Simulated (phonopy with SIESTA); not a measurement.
# Vibrational modes of BiClO

BiClO, tetragonal, space group P4/nmm (No. 129), with a = 3.891 Å and c = 7.055 Å. The arrows show how the atoms move in three of the vibrations at the zone centre; half a period later all arrows turn round. Modes computed with LDA in SIESTA and phonopy from the forces in 1 × 1 × 1 supercells with displaced atoms (6 × 6 × 4 k-points for the unit cell).

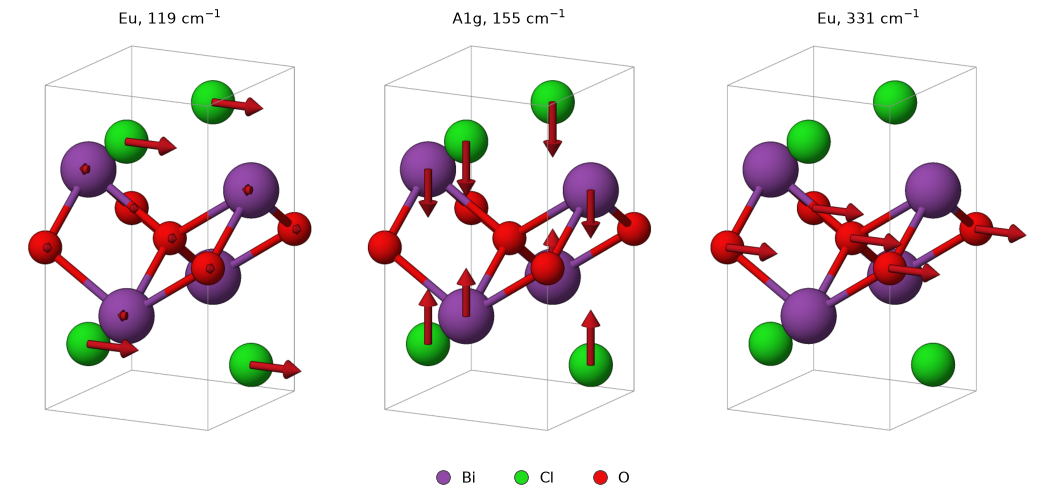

The Eu mode at 119 cm⁻¹ is twofold, so the motion can also point elsewhere; in it Cl has 83 % of the kinetic energy. The A1g mode at 155 cm⁻¹: the O atoms stay at rest and the Bi atoms and the Cl atoms move. The Eu mode at 331 cm⁻¹ is twofold, so the motion can also point elsewhere; in it O has 93 % of the kinetic energy.

Measured cost: 5.4 min on 4 threads of Intel Xeon at 2.70GHz, shared host (SIESTA, forces on displaced supercells, LDA, BiClO, 6 atoms, k-mesh 6×6×4, basis DZP, supercell 1×1×1).
